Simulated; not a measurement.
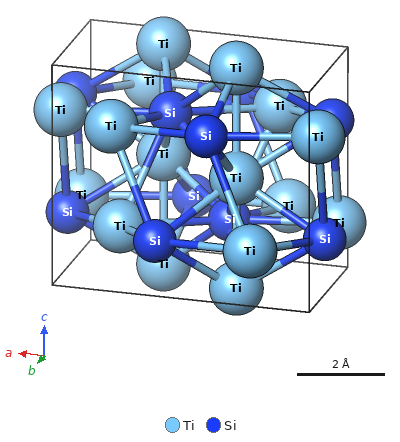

**Figure 1.** The structure (ball-and-stick view of the cell of the calculation, seen at an oblique angle).

Ti₅Si₃: field-gradient calculation (part 1 of 2)

The run: field-gradient calculation of Ti₅Si₃ (16 atoms in the cell). Method and program: DFT, PBE, plane waves, PAW, no spin polarisation.

The structure derives from an entry of the Crystallography Open Database. Figures and captions count atoms from 1; the log counts them from 0 in places.

Output
```
Warning: crystal.symmetry: narrowed to the stabiliser of the k-point mesh — unitary ops 24 → 8; excluded 16 operations that carry a point of the 6×6×7 mesh (shift [0.5, 0.5, 0.5]) off the mesh (the run samples exactly the mesh kpoints.mp_grid names, as under crystal.symmetry.detect: false, and its converged state has the mesh's symmetry, not the crystal's; ε∞, the Born charges and the force constants of a linear response (`dielectric:` by the response, `phonons.method: dfpt`) are averaged over those of the crystal's operations that the state keeps within a tolerance, where `mesh_tensors`, `unaveraged_element` or `gamma_mean_max_change_ev_ang2` stands beside them; a row that `dielectric.field_direction` solves alone is averaged likewise, with nothing beside; a Γ-centred mesh of equal divisions is mapped onto itself by every operation and keeps the whole group, as does a half-shifted one under kpoints.further_shifts: images)
Engine: dft, x86_64-unknown-linux-gnu
Pseudopotentials: kind: paw
Pseudopotential: Ti, paw, valence charge 12, recommended cutoff 420 eV (normal), Ti.paw
Pseudopotential: Si, paw, valence charge 4, recommended cutoff 420 eV (normal), Si.paw
Functional definition: PBE
  parameter kappa = 0.804
  parameter beta = 0.06672455060314922
  exchange = pbe_x(kappa = kappa, mu = beta*pi^2/3)
  correlation = pbe_c(beta = beta)
Crystal: 16 atoms, lattice volume = 249.120 Å³
Basis set: ecut = 420 eV, 4877 PW (Γ), exchange–correlation on 100×100×72 points (8 copies of the dense FFT grid, shifted against one another)
Bands: 88, of which v1, the nominal top of the filled ones, is band 72 counted from 1 (71 counted from 0)
Symmetry: 8 space group operations
k-points: 48 of 252
Non-local potential: Ti, projectors of the file, l = 0: 3, l = 1: 2, l = 2: 3, l = 3: 1
Non-local potential: Si, projectors of the file, l = 0: 2, l = 1: 2, l = 2: 2
PAW form: soft (Blöchl's): semilocal exchange-correlation on the pseudo side does not see the compensation charge
PAW one-centre angular grid: Ti, 590 points (default); XC on 64 Gauss nodes
PAW one-centre angular grid: Si, 110 points (default); XC on 64 Gauss nodes
Initial density: superposition of atomic densities (neutral atoms: chi_scale 0, normalization atom), corrected by the library's trained network
Initial wavefunctions: pseudopotential atomic-orbital guess
Functional: x = pbe(κ = 0.804, μ = 0.2195149727645171), c = pbe(β = 0.06672455060314922)
SCF iter   1: F=—  HF=-28823.383083 eV  |F-HF|=—  |Δ(HF+E_count)|=         —  Δρ=3.05e-3  dr2=2.82e-2  ethr=1.77e-3  ⟨swp⟩=5.5  Hψ=16754  notcnv=0  defer=5
preconditioner: auto → Kerker (q_TF=auto, 2.490 Å⁻¹)  [metal: Δε(μ)=0.009 eV  Ē_g=4.228 eV  σ=0.050 eV  W_gap=0.05  n_scr=58 (ndim 8)  ℏωp=18.8 eV  f_vac=0.000  D(μ)=13.42/eV (n_scr^D=136)]
SCF iter   2: F=—  HF=-28823.381678 eV  |F-HF|=—  |Δ(HF+E_count)|=   1.41e-3  Δρ=1.69e-3  dr2=1.11e-2  ethr=1.96e-5  ⟨swp⟩=2.0  Hψ=5402  notcnv=0  defer=8
SCF iter   3: F=—  HF=-28823.381909 eV  |F-HF|=—  |Δ(HF+E_count)|=   2.31e-4  Δρ=7.04e-4  dr2=1.26e-3  ethr=7.69e-6  ⟨swp⟩=2.0  Hψ=4972  notcnv=0  defer=8
SCF iter   4: F=—  HF=-28823.381682 eV  |F-HF|=—  |Δ(HF+E_count)|=   2.27e-4  Δρ=2.54e-4  dr2=2.11e-4  ethr=8.73e-7  ⟨swp⟩=2.2  Hψ=6071  notcnv=0  defer=8
SCF iter   5: F=—  HF=-28823.381652 eV  |F-HF|=—  |Δ(HF+E_count)|=   3.05e-5  Δρ=5.21e-5  dr2=1.89e-5  ethr=1.46e-7  ⟨swp⟩=2.0  Hψ=5160  notcnv=0  defer=8
SCF iter   6: F=—  HF=-28823.381625 eV  |F-HF|=—  |Δ(HF+E_count)|=   2.70e-5  Δρ=2.52e-5  dr2=2.69e-6  ethr=1.32e-8  ⟨swp⟩=2.0  Hψ=4794  notcnv=0  defer=8
SCF iter   7: F=-28823.381624 eV  HF=-28823.381624 eV  |F-HF|=4.63e-8  |Δ(HF+E_count)|=   2.81e-7  Δρ=4.94e-6  dr2=8.08e-8  ethr=6.94e-11  ⟨swp⟩=10.9  Hψ=27241  notcnv=0
SCF 1 converged in 7 iterations: F = -28823.381624 eV  dr2 = 8.08e-8
  greatest PAW one-centre occupation: 0.999 electrons in one spin orbital (limit 2), on the Ti atom at site 7 (counted from 0), in its partial waves of l = 0
```

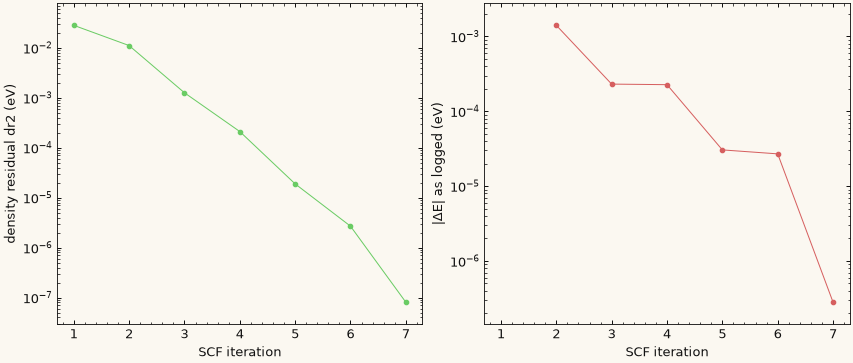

**Figure 2.** Convergence of the self-consistent field: density residual dr2 and size of the energy change against the SCF iteration. The residual falls at every step.

```
SCF converged after 7 iterations
Free energy (F): -28823.381624 eV
Harris-Foulkes:  -28823.381624 eV  (|F-HF|=4.63e-8)
Internal energy: -28823.266351 eV  (E = F + TS)
E sigma→0 (E₀):  -28823.323988 eV
Entropy (-TS):   -0.115273 eV (-7.205 meV/atom)
Fermi energy:    12.769688 eV
--- Per-component energies (eV) ---
  E_band       = -1472.329038
  E_kinetic    = 2978.741642
  E_local      = -9103.993735  (includes V_loc(G=0)·N_el)
  E_nonlocal   = 231.935526
  E_hartree    = 3829.267311
  E_xc         = -1317.275618
  E_vxc        = -1515.522278  (∫ρ·V_xc dr)
  E_paw        = -13551.898903  (= ΣΔE_a)
  E_vpaw       = -1722.033163  (= ΣTr[D̂ρ^β])
  E_aug_tail   = 0.001320  (compensation charges beyond the density's cutoff)
  E_ewald      = -11890.043895
  E_smearing   = -0.115273  (= −TS)
  E_closure    = 0.000000  (closes the sum)
  Σ components = -28823.381624   (vs F -28823.381624, Δ=0.00e0)
--- Forces (eV/Å), atoms counted from 1 ---
  atom   1  Ti     0.00009507    -0.00005489     0.00000000
  atom   2  Ti    -0.00009507     0.00005489    -0.00000000
  atom   3  Ti    -0.00009507     0.00005489     0.00000000
  atom   4  Ti     0.00009507    -0.00005489    -0.00000000
  atom   5  Ti     1.18501965     0.00051213     0.00000000
  atom   6  Ti     0.59282591     1.02680459     0.00000000
  atom   7  Ti    -0.59206631     1.02651319     0.00000000
  atom   8  Ti    -1.18501965    -0.00051213     0.00000000
  atom   9  Ti    -0.59282591    -1.02680459     0.00000000
  atom  10  Ti     0.59206631    -1.02651319     0.00000000
  atom  11  Si     0.15681783    -0.00011523     0.00000000
  atom  12  Si     0.07905670     0.13693023     0.00000000
  atom  13  Si    -0.07850870     0.13575061     0.00000000
  atom  14  Si    -0.15681783     0.00011523     0.00000000
  atom  15  Si    -0.07905670    -0.13693023     0.00000000
  atom  16  Si     0.07850870    -0.13575061     0.00000000
  max |Σ_I F_I| component: 8.33e-17 eV/Å
--- Stress (GPa, compression-positive) ---
       -0.663576      -0.000735       0.000000
       -0.000735      -0.664425       0.000000
        0.000000       0.000000      -3.128570
  P = ⅓ Tr σ = -1.4855 GPa (-14.855 kbar)
--- PAW observables at the nuclei: V_zz in 10²¹ V/m², potentials from the cell's mean, atoms counted from 1 ---
  atom   1  Ti V_zz =    -1.669525   η = 0.0014   by run symmetry: allowed   C_q = -9.9711 MHz
            electrostatic potential = -2531.526293 V   contact ρ = none
  atom   2  Ti V_zz =    -1.669525   η = 0.0014   by run symmetry: allowed   C_q = -9.9711 MHz
            electrostatic potential = -2531.526293 V   contact ρ = none
  atom   3  Ti V_zz =    -1.669525   η = 0.0014   by run symmetry: allowed   C_q = -9.9711 MHz
            electrostatic potential = -2531.526293 V   contact ρ = none
  atom   4  Ti V_zz =    -1.669525   η = 0.0014   by run symmetry: allowed   C_q = -9.9711 MHz
            electrostatic potential = -2531.526293 V   contact ρ = none
  atom   5  Ti V_zz =    -3.149095   η = 0.0554   by run symmetry: allowed   C_q = -18.8078 MHz
            electrostatic potential = -2530.787809 V   contact ρ = none
  atom   6  Ti V_zz =    -3.147839   η = 0.0557   by run symmetry: allowed   C_q = -18.8003 MHz
            electrostatic potential = -2530.788041 V   contact ρ = none
  atom   7  Ti V_zz =    -3.149095   η = 0.0554   by run symmetry: allowed   C_q = -18.8078 MHz
            electrostatic potential = -2530.787809 V   contact ρ = none
  atom   8  Ti V_zz =    -3.149095   η = 0.0554   by run symmetry: allowed   C_q = -18.8078 MHz
            electrostatic potential = -2530.787809 V   contact ρ = none
  atom   9  Ti V_zz =    -3.147839   η = 0.0557   by run symmetry: allowed   C_q = -18.8003 MHz
            electrostatic potential = -2530.788041 V   contact ρ = none
  atom  10  Ti V_zz =    -3.149095   η = 0.0554   by run symmetry: allowed   C_q = -18.8078 MHz
            electrostatic potential = -2530.787809 V   contact ρ = none
  atom  11  Si V_zz =    +3.640685   η = 0.9953   by run symmetry: allowed
            electrostatic potential = -1365.093961 V   contact ρ = none
  atom  12  Si V_zz =    +3.639935   η = 0.9950   by run symmetry: allowed
            electrostatic potential = -1365.093827 V   contact ρ = none
  atom  13  Si V_zz =    +3.640685   η = 0.9953   by run symmetry: allowed
            electrostatic potential = -1365.093961 V   contact ρ = none
  atom  14  Si V_zz =    +3.640685   η = 0.9953   by run symmetry: allowed
            electrostatic potential = -1365.093961 V   contact ρ = none
  atom  15  Si V_zz =    +3.639935   η = 0.9950   by run symmetry: allowed
            electrostatic potential = -1365.093827 V   contact ρ = none
  atom  16  Si V_zz =    +3.640685   η = 0.9953   by run symmetry: allowed
            electrostatic potential = -1365.093961 V   contact ρ = none
--- Band table (eV; the first three rows and the last of 48) ---
  k-point 0: bands = ["-44.1262", "-44.0934", "-44.0932", "-44.0892", "-44.0753", "-44.0751", "-43.6120", "-43.6120", "-43.4623", "-43.4621", "-20.5311", "-20.5261", "-20.4801", "-20.4488", "-20.4483", "-20.3882", "-20.3841", "-20.3763", "-20.3755", "-20.3244", "-20.3231", "-20.3200", "-20.3112", "-20.2834", "-20.2807", "-20.2707", "-20.2693", "-20.2594", "-20.2590", "-20.1719", "-19.9311", "-19.9301", "-19.9285", "-19.9269", "-19.8108", "-19.8107", "-19.8073", "-19.8070", "-19.3283", "-19.3282", "2.6264", "4.2671", "4.3513", "5.7477", "5.8541", "6.1718", "7.7979", "8.3982", "8.6683", "8.8527", "9.2877", "9.6226", "9.6405", "9.7335", "9.7826", "10.4609", "10.5796", "10.9671", "11.0508", "11.1021", "11.2069", "11.2408", "11.2945", "11.3730", "11.4461", "11.6036", "11.7250", "11.9363", "12.0969", "12.1409", "12.3012", "12.3196", "12.7330", "12.7635", "12.9222", "13.2690", "13.3279", "13.4269", "13.7823", "13.8505", "13.9116", "14.3753", "14.3755", "14.4999", "14.5103", "14.7241", "14.7338", "14.9452"]
  k-point 1: bands = ["-44.1226", "-44.0929", "-44.0916", "-44.0914", "-44.0771", "-44.0769", "-43.5974", "-43.5974", "-43.4774", "-43.4772", "-20.5260", "-20.5245", "-20.4621", "-20.4601", "-20.4600", "-20.4051", "-20.4039", "-20.3563", "-20.3558", "-20.3278", "-20.3266", "-20.3020", "-20.2820", "-20.2778", "-20.2617", "-20.2581", "-20.2486", "-20.2417", "-20.2046", "-20.1582", "-19.9199", "-19.9190", "-19.9170", "-19.9157", "-19.8233", "-19.8233", "-19.8198", "-19.8194", "-19.4296", "-19.4292", "2.8488", "4.4233", "4.4980", "5.4750", "5.6964", "5.7624", "8.0175", "8.2808", "8.3813", "8.9378", "9.4338", "9.4714", "9.4736", "10.2438", "10.3470", "10.5273", "10.6117", "10.7750", "10.8905", "11.0949", "11.1769", "11.2040", "11.2523", "11.3128", "11.3883", "11.6899", "11.7682", "11.9085", "12.1264", "12.1522", "12.5617", "12.6370", "12.7939", "12.9260", "12.9913", "13.1323", "13.2945", "13.3383", "13.8195", "13.8493", "14.2868", "14.2898", "14.3068", "14.4258", "14.4282", "14.7047", "14.7290", "14.8604"]
```

Run time: the run behind this (16 atoms in its input) needed 14 s on 4 threads of Intel Xeon 6975P-C (Granite Rapids), with a peak memory of 1.3 GiB. Command: `dft run input.yaml --threads 4 --pin off --max-ram 8192MiB --backend cpu --events-out ev --progress --plain --runs-dir out`. The host was shared, and the program was a development build.
